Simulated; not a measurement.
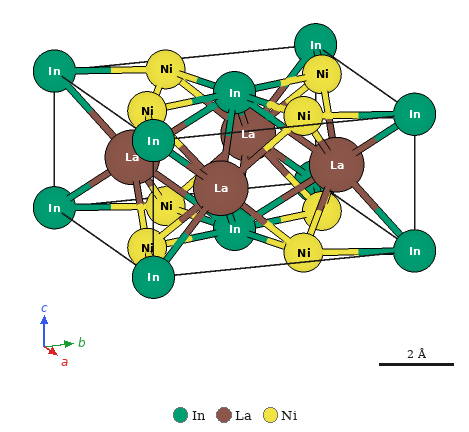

The input geometry (ball-and-stick view of the cell of the calculation, seen slightly off an axis). An atom can appear more than once, as a periodic image. Near neighbours in the periodic cell (some may lie outside the picture): In has 8 La at 3.41 Å and 4 Ni at 3.03 Å; La has 4 In at 3.41 Å and 6 Ni at 2.93 to 2.99 Å; Ni has 2 In at 3.03 Å, 6 La at 2.93 to 2.99 Å and 1 Ni at 2.58 Å.

**La₂InNi₂: geometry relaxation (part 1 of 2)**

La₂InNi₂ (10 atoms in the cell), computed with DFT PBE, scalar-relativistic, plane waves, PAW, no spin polarisation.

The structure derives from a Materials Project entry.

The input
```yaml
crystal:
  lattice:
    - [7.61140105, 0.0, 0.0]
    - [0.0, 7.61140105, 0.0]
    - [0.0, 0.0, 3.86394117]
  atoms:
    - { symbol: In, position: [0.5, 0.5, 0.0] }
    - { symbol: In, position: [0.0, 0.0, 0.0] }
    - { symbol: La, position: [0.17541682, 0.67541682, 0.5] }
    - { symbol: La, position: [0.82458318, 0.32458318, 0.5] }
    - { symbol: La, position: [0.32458318, 0.17541682, 0.5] }
    - { symbol: La, position: [0.67541682, 0.82458318, 0.5] }
    - { symbol: Ni, position: [0.61998069, 0.11998069, 0.0] }
    - { symbol: Ni, position: [0.38001931, 0.88001931, 0.0] }
    - { symbol: Ni, position: [0.88001931, 0.61998069, 0.0] }
    - { symbol: Ni, position: [0.11998069, 0.38001931, 0.0] }
basis:
  ecutwfc: 420
kpoints:
  mp_grid: { grid: [4, 4, 8] }
hamiltonian:
  xc: pbe
scf:
  occupations: { method: gaussian, width: 0.05 }
output:
  forces: true
  stress: true
  eigenvalues: true
  write_density: true
  write_potential: true
  elf: true
  volumetric_format: npy
relax:
  adjacent_minimum: "off"
  f_tol: 0.005
  max_steps: 80
  cell: { stress_tol: 0.05 }
```

Hardware: 8 threads of Arm Neoverse V2, 24 GiB of memory available, shared host.

Command:
```bash
dft run input.yaml --threads 8 --pin off --max-ram 14336MiB --backend cpu --events-out ev --progress --plain --runs-dir out
```

The program's output
```
Engine: dft, aarch64-unknown-linux-gnu
Pseudopotentials: kind: paw
Pseudopotential: In, paw, valence charge 13, recommended cutoff 420 eV (normal), In.paw
Pseudopotential: La, paw, valence charge 11, recommended cutoff 420 eV (normal), La.paw
Pseudopotential: Ni, paw, valence charge 18, recommended cutoff 420 eV (normal), Ni.paw
Functional definition: PBE
  parameter kappa = 0.804
  parameter beta = 0.06672455060314922
  exchange = pbe_x(kappa = kappa, mu = beta*pi^2/3)
  correlation = pbe_c(beta = beta)
Crystal: 10 atoms, lattice volume = 223.851 Å³
Basis set: ecut = 420 eV, 4373 PW (Γ), exchange–correlation on 108×108×54 points (8 copies of the dense FFT grid, shifted against one another)
Bands: 86, of which v1, the nominal top of the filled ones, is band 71 counted from 1 (70 counted from 0)
Symmetry: 16 space group operations
Space group: P4/mbm (ITA 127), of the structure as read, at distance tolerance 6.1e-5 Å
k-points: 30 of 128
Non-local potential: In, projectors of the file, l = 0: 2, l = 1: 2, l = 2: 2, l = 3: 2
Non-local potential: La, projectors of the file, l = 0: 3, l = 1: 2, l = 2: 2, l = 3: 3
Non-local potential: Ni, projectors of the file, l = 0: 3, l = 1: 2, l = 2: 3, l = 3: 1
PAW form: soft (Blöchl's): semilocal exchange-correlation on the pseudo side does not see the compensation charge
PAW one-centre angular grid: In, 590 points (default); XC on 64 Gauss nodes
PAW one-centre angular grid: La, 590 points (default); XC on 64 Gauss nodes
PAW one-centre angular grid: Ni, 590 points (default); XC on 64 Gauss nodes
Initial density: superposition of atomic densities (neutral atoms: chi_scale 0, normalization atom), corrected by the library's trained network
Initial wavefunctions: pseudopotential atomic-orbital guess
Functional: x = pbe(κ = 0.804, μ = 0.2195149727645171), c = pbe(β = 0.06672455060314922)
SCF iter   1: F=—  HF=-59559.425423 eV  |F-HF|=—  |Δ(HF+E_count)|=         —  Δρ=3.51e-3  dr2=4.05e-2  ethr=1.77e-3  ⟨swp⟩=7.3  Hψ=11618  notcnv=0  defer=13
preconditioner: auto → Kerker (q_TF=auto, 2.529 Å⁻¹)  [metal: Δε(μ)=0.016 eV  Ē_g=9.232 eV  σ=0.050 eV  W_gap=0.17  n_scr=70 (ndim 8)  ℏωp=25.1 eV  f_vac=0.000  D(μ)=7.30/eV (n_scr^D=50)]
SCF iter   2: F=—  HF=-59559.422858 eV  |F-HF|=—  |Δ(HF+E_count)|=   2.57e-3  Δρ=1.51e-3  dr2=1.04e-2  ethr=2.85e-5  ⟨swp⟩=2.8  Hψ=5204  notcnv=0  defer=75
SCF iter   3: F=—  HF=-59559.421645 eV  |F-HF|=—  |Δ(HF+E_count)|=   1.21e-3  Δρ=5.22e-4  dr2=1.26e-3  ethr=7.32e-6  ⟨swp⟩=2.1  Hψ=3230  notcnv=0  defer=75
SCF iter   4: F=—  HF=-59559.421466 eV  |F-HF|=—  |Δ(HF+E_count)|=   1.79e-4  Δρ=2.11e-4  dr2=9.52e-5  ethr=8.87e-7  ⟨swp⟩=2.0  Hψ=4231  notcnv=0  defer=75
SCF iter   5: F=—  HF=-59559.421339 eV  |F-HF|=—  |Δ(HF+E_count)|=   1.27e-4  Δρ=9.52e-5  dr2=1.28e-5  ethr=6.71e-8  ⟨swp⟩=2.0  Hψ=3773  notcnv=0  defer=75
SCF iter   6: F=—  HF=-59559.421338 eV  |F-HF|=—  |Δ(HF+E_count)|=   7.45e-7  Δρ=2.86e-5  dr2=1.57e-6  ethr=9.02e-9  ⟨swp⟩=2.1  Hψ=3784  notcnv=0  defer=75
SCF iter   7: F=-59559.421338 eV  HF=-59559.421338 eV  |F-HF|=2.06e-8  |Δ(HF+E_count)|=   5.10e-8  Δρ=4.66e-6  dr2=5.78e-8  ethr=7.04e-11  ⟨swp⟩=19.2  Hψ=22846  notcnv=0
SCF 1 converged in 7 iterations: F = -59559.421338 eV  dr2 = 5.78e-8
  greatest PAW one-centre occupation: 1.001 electrons in one spin orbital (limit 2), on the Ni atom at site 7 (counted from 0), in its partial waves of l = 1
relax step   1: F+E_penalty+E_count = -59559.42133831 eV  Δ(F+E_penalty+E_count) = +0.000e0 eV  max|allowed force component| = 2.415e-2 eV/Å  Δτ_max = 0.0000 Å  P = +1.396 GPa  Ω = 223.851 Å³  (7 SCF iters, dr2 threshold 1.00e-7 eV, accepted)
Crystal: 10 atoms, lattice volume = 231.526 Å³
Basis set: ecut = 420 eV, 4601 PW (Γ), exchange–correlation on 108×108×54 points (8 copies of the dense FFT grid, shifted against one another)
Initial density: handed on by an earlier stage of this run
Initial wavefunctions: those handed on with the density
iter 1 solved again at ethr=2.04e-5 eV; its pass at ethr=3.10e-3 eV (dr2=2.90e-2 eV) is discarded
SCF iter   1: F=—  HF=-59559.439142 eV  |F-HF|=—  |Δ(HF+E_count)|=         —  Δρ=2.89e-3  dr2=3.11e-2  ethr=2.04e-5  ⟨swp⟩=2.8  Hψ=13449  notcnv=0
preconditioner: auto → Kerker (q_TF=auto, 2.515 Å⁻¹)  [metal: Δε(μ)=0.046 eV  Ē_g=9.182 eV  σ=0.050 eV  W_gap=0.48  n_scr=70 (ndim 8)  ℏωp=24.6 eV  f_vac=0.000  D(μ)=8.13/eV (n_scr^D=70)]
SCF iter   2: F=—  HF=-59559.434322 eV  |F-HF|=—  |Δ(HF+E_count)|=   4.82e-3  Δρ=1.19e-3  dr2=1.22e-2  ethr=2.04e-5  ⟨swp⟩=1.8  Hψ=2880  notcnv=0
preconditioner: auto → Resta (q_TF=auto, 2.515 Å⁻¹)  ε∞=8.2  [insulator: Δε(μ)=0.051 eV  Ē_g=9.168 eV  σ=0.050 eV  W_gap=0.53  n_scr=70 (ndim 8)  ℏωp=24.6 eV  f_vac=0.000  D(μ)=8.25/eV (n_scr^D=70)  ε∞_Penn≈8.2]
SCF iter   3: F=—  HF=-59559.437676 eV  |F-HF|=—  |Δ(HF+E_count)|=   3.35e-3  Δρ=6.80e-3  dr2=8.28e-2  ethr=8.59e-6  ⟨swp⟩=2.7  Hψ=4020  notcnv=0  recentre
SCF iter   4: F=—  HF=-59559.431587 eV  |F-HF|=—  |Δ(HF+E_count)|=   6.09e-3  Δρ=4.25e-4  dr2=9.99e-4  ethr=8.59e-6  ⟨swp⟩=2.0  Hψ=3858  notcnv=0
SCF iter   5: F=—  HF=-59559.431173 eV  |F-HF|=—  |Δ(HF+E_count)|=   4.15e-4  Δρ=1.25e-4  dr2=3.54e-5  ethr=7.03e-7  ⟨swp⟩=2.0  Hψ=4627  notcnv=0
SCF iter   6: F=—  HF=-59559.431168 eV  |F-HF|=—  |Δ(HF+E_count)|=   4.37e-6  Δρ=3.35e-5  dr2=2.74e-6  ethr=2.49e-8  ⟨swp⟩=2.0  Hψ=3584  notcnv=0
SCF iter   7: F=-59559.431168 eV  HF=-59559.431168 eV  |F-HF|=8.45e-9  |Δ(HF+E_count)|=   1.67e-7  Δρ=3.74e-6  dr2=4.14e-8  ethr=7.04e-10  ⟨swp⟩=19.7  Hψ=28923  notcnv=0
SCF 2 converged in 7 iterations: F = -59559.431168 eV  dr2 = 4.14e-8
  Residual-converged pass: ⟨swp⟩=1.1  Hψ=2703  notcnv=0  max |occ|·‖R‖ = 7.0e-9 eV (tolerance 1.0e-8 eV)  dr2=4.14e-8  dr2_onsite=3.26e-9  max |Δocc| = 5.2e-12
relax step   2: F+E_penalty+E_count = -59559.43116815 eV  Δ(F+E_penalty+E_count) = -9.830e-3 eV  max|allowed force component| = 1.909e-2 eV/Å  Δτ_max = 0.0117 Å  P = -0.894 GPa  Ω = 231.526 Å³  energy of the carried Pulay correction = -1.006e-3 eV  (7 SCF iters, dr2 threshold 1.00e-6 eV, accepted)
Crystal: 10 atoms, lattice volume = 228.516 Å³
Basis set: ecut = 420 eV, 4497 PW (Γ), exchange–correlation on 108×108×54 points (8 copies of the dense FFT grid, shifted against one another)
iter 1 solved again at ethr=3.00e-6 eV; its pass at ethr=3.10e-3 eV (dr2=4.26e-3 eV) is discarded
SCF iter   1: F=—  HF=-59559.441798 eV  |F-HF|=—  |Δ(HF+E_count)|=         —  Δρ=1.08e-3  dr2=3.67e-3  ethr=3.00e-6  ⟨swp⟩=3.0  Hψ=13145  notcnv=0
preconditioner: auto → Kerker (q_TF=auto, 2.520 Å⁻¹)  [metal: Δε(μ)=0.029 eV  Ē_g=9.179 eV  σ=0.050 eV  W_gap=0.32  n_scr=70 (ndim 8)  ℏωp=24.8 eV  f_vac=0.000  D(μ)=8.26/eV (n_scr^D=70)]
SCF iter   2: F=—  HF=-59559.441212 eV  |F-HF|=—  |Δ(HF+E_count)|=   5.87e-4  Δρ=4.20e-4  dr2=1.36e-3  ethr=2.58e-6  ⟨swp⟩=2.0  Hψ=3312  notcnv=0
SCF iter   3: F=—  HF=-59559.440946 eV  |F-HF|=—  |Δ(HF+E_count)|=   2.66e-4  Δρ=1.89e-4  dr2=3.32e-4  ethr=9.55e-7  ⟨swp⟩=2.0  Hψ=3289  notcnv=0
SCF iter   4: F=—  HF=-59559.440742 eV  |F-HF|=—  |Δ(HF+E_count)|=   2.04e-4  Δρ=1.03e-4  dr2=2.60e-5  ethr=2.34e-7  ⟨swp⟩=2.0  Hψ=4574  notcnv=0
iter 5 did not close the SCF: its close was put off for the readings that it lacked (scf_convergence_deferred on its scf_iter line)
SCF iter   5: F=-59559.440739 eV  HF=-59559.440739 eV  |F-HF|=2.15e-7  |Δ(HF+E_count)|=   2.64e-6  Δρ=1.43e-5  dr2=5.03e-7  ethr=1.83e-8  ⟨swp⟩=2.0  Hψ=3827  notcnv=0
SCF iter   6: F=-59559.440739 eV  HF=-59559.440739 eV  |F-HF|=8.03e-8  |Δ(HF+E_count)|=   2.21e-8  Δρ=7.02e-6  dr2=1.23e-7  ethr=3.54e-10  ⟨swp⟩=16.8  Hψ=25817  notcnv=0
SCF 3 converged in 6 iterations: F = -59559.440739 eV  dr2 = 1.23e-7
relax step   3: F+E_penalty+E_count = -59559.44073932 eV  Δ(F+E_penalty+E_count) = -9.571e-3 eV  max|allowed force component| = 3.726e-3 eV/Å  Δτ_max = 0.0016 Å  P = -0.029 GPa  Ω = 228.516 Å³  energy of the carried Pulay correction = -6.153e-4 eV  (6 SCF iters, dr2 threshold 1.00e-6 eV, accepted)
Initial wavefunctions: pseudopotential atomic-orbital guess (no wavefunctions were taken with the density)
iter 1 solved again at ethr=1.64e-7 eV; its pass at ethr=3.10e-3 eV (dr2=2.33e-4 eV) is discarded
SCF iter   1: F=—  HF=-59559.440156 eV  |F-HF|=—  |Δ(HF+E_count)|=         —  Δρ=3.24e-4  dr2=5.28e-6  ethr=1.64e-7  ⟨swp⟩=4.0  Hψ=20580  notcnv=0
preconditioner: auto → Kerker (q_TF=auto, 2.520 Å⁻¹)  [metal: Δε(μ)=0.037 eV  Ē_g=9.188 eV  σ=0.050 eV  W_gap=0.40  n_scr=70 (ndim 8)  ℏωp=24.8 eV  f_vac=0.000  D(μ)=8.15/eV (n_scr^D=70)]
SCF iter   2: F=—  HF=-59559.440988 eV  |F-HF|=—  |Δ(HF+E_count)|=   8.31e-4  Δρ=1.64e-4  dr2=1.37e-6  ethr=3.72e-9  ⟨swp⟩=2.0  Hψ=2956  notcnv=0
SCF iter   3: F=—  HF=-59559.441314 eV  |F-HF|=—  |Δ(HF+E_count)|=   3.26e-4  Δρ=5.37e-6  dr2=2.28e-8  ethr=9.63e-10  ⟨swp⟩=1.5  Hψ=2610  notcnv=0
SCF iter   4: F=—  HF=-59559.441314 eV  |F-HF|=—  |Δ(HF+E_count)|=   1.99e-7  Δρ=9.41e-7  dr2=2.92e-9  ethr=1.61e-11  ⟨swp⟩=2.0  Hψ=4699  notcnv=0
SCF iter   5: F=—  HF=-59559.441314 eV  |F-HF|=—  |Δ(HF+E_count)|=  1.46e-11  Δρ=5.42e-7  dr2=9.92e-10  ethr=2.06e-12  ⟨swp⟩=2.1  Hψ=4624  notcnv=0
SCF iter   6: F=—  HF=-59559.441314 eV  |F-HF|=—  |Δ(HF+E_count)|=  1.09e-10  Δρ=2.48e-7  dr2=1.55e-10  ethr=1.00e-12  ⟨swp⟩=2.0  Hψ=3734  notcnv=0
SCF iter   7: F=-59559.441314 eV  HF=-59559.441314 eV  |F-HF|=1.46e-11  |Δ(HF+E_count)|=  2.18e-11  Δρ=6.81e-8  dr2=1.00e-11  ethr=1.00e-12  ⟨swp⟩=10.7  Hψ=14485  notcnv=0
SCF 4 converged in 7 iterations: F = -59559.441314 eV  dr2 = 1.00e-11
relax step   4: F+E_penalty+E_count = -59559.44131374 eV  Δ(F+E_penalty+E_count) = -5.744e-4 eV  max|allowed force component| = 3.736e-3 eV/Å  Δτ_max = 0.0000 Å  P = -0.031 GPa  Ω = 228.516 Å³  stress off target by 4.50e-2 GPa  SCF on the basis re-selected at this cell (its energy is not comparable with the rows above)  (7 SCF iters)
```

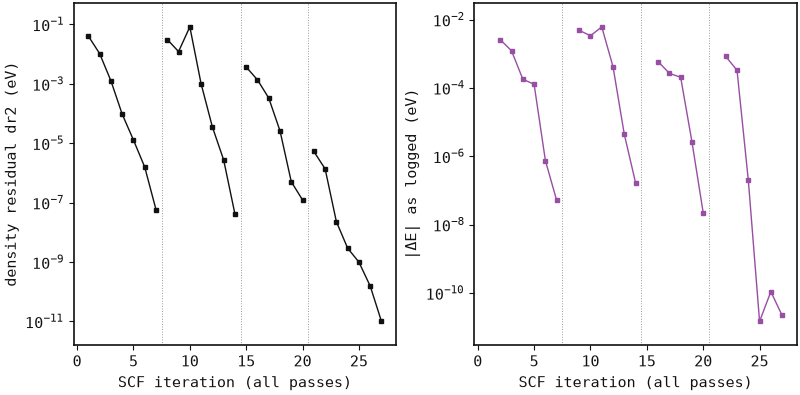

Convergence of the self-consistent field: density residual dr2 and size of the energy change against the SCF iteration. The dotted lines part the SCF passes of the relaxation: geometry steps, rejected trials and re-solves on a re-selected basis. The passes take 7, 7, 6 and 7 iterations.

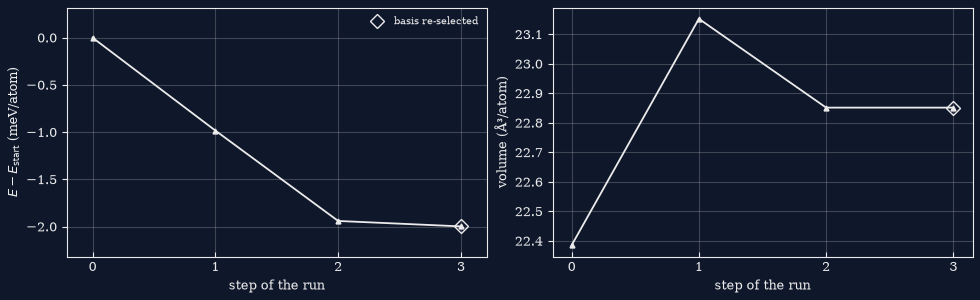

Progress of the relaxation, step by step (the first geometry is step 0 here and step 1 in the log).

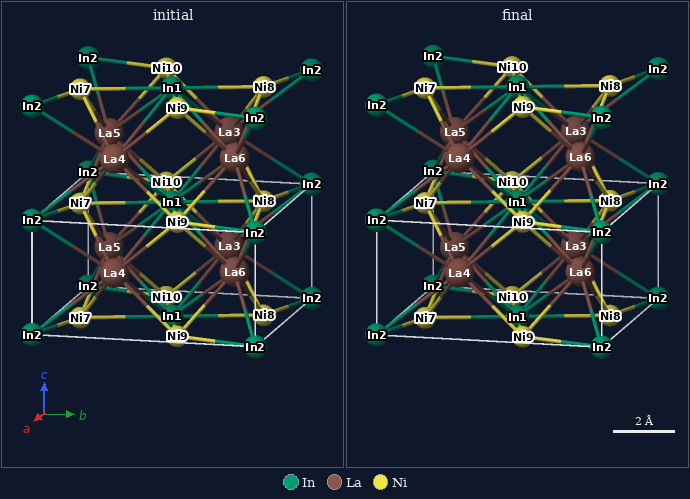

Before (left) and after (right) the relaxation, at one scale (ball-and-stick view of the cell of the calculation, repeated 1 × 1 × 2, seen slightly off an axis). The largest moves relative to the cell, 0.010 Å, are those of La3, La4, La5 and La6. By element the largest moves are La 0.010 Å, Ni 0.006 Å. In stays in place. Cell: a = b 7.611 → 7.668 Å (+0.7 %), c 3.864 → 3.886 Å (+0.6 %). Volume +2.1 %. Distances before and after: In1–Ni10 3.033 → 3.059 Å, La3–Ni10 2.994 → 3.018 Å, In1–La3 3.409 → 3.430 Å, La3–Ni8 2.930 → 2.946 Å. The space group stays P4/mbm (No. 127). Over 2 geometry steps the energy falls by 1.9 meV per atom. The largest force component goes from 0.024 to 0.0037 eV/Å. Pressure: 1.40 GPa at the start and −0.03 GPa at the end. A last SCF at the same geometry on a re-selected plane-wave basis shifts the energy by −0.1 meV per atom. (Atoms are counted from 1 in the order of the input.)

```
basis re-selected at this cell: Δ(F+E_penalty+E_count) = -5.744e-4 eV, ΔP = -0.002 GPa vs the last step (what re-selecting the basis moved, of the pressure what is left beyond the Pulay correction that the steps carried, after the strain that the cell walked since its last selection, with what the two solves' SCF thresholds leave and, on support functions, any second-order correction that the steps lacked; it is no measure of the basis error at this ecutwfc). This SCF's stress stands 4.50e-2 GPa from its target on what of the cell is left free (relax.cell.stress_tol is 5.00e-2 GPa) and its largest allowed force component is 3.74e-3 eV/Å (relax.f_tol is 5.00e-3 eV/Å): within both
SCF converged after 7 iterations
Free energy (F): -59559.441314 eV
Harris-Foulkes:  -59559.441314 eV  (|F-HF|=1.46e-11)
Internal energy: -59559.431122 eV  (E = F + TS)
E sigma→0 (E₀):  -59559.436218 eV
Entropy (-TS):   -0.010192 eV (-1.019 meV/atom)
Fermi energy:    12.863345 eV
```

Timing: the PBE cell relaxation behind this (10 atoms in its input) took 34 s of wall time on 8 threads of Arm Neoverse V2. The machine was shared, so the time is rough. The program was a development build.
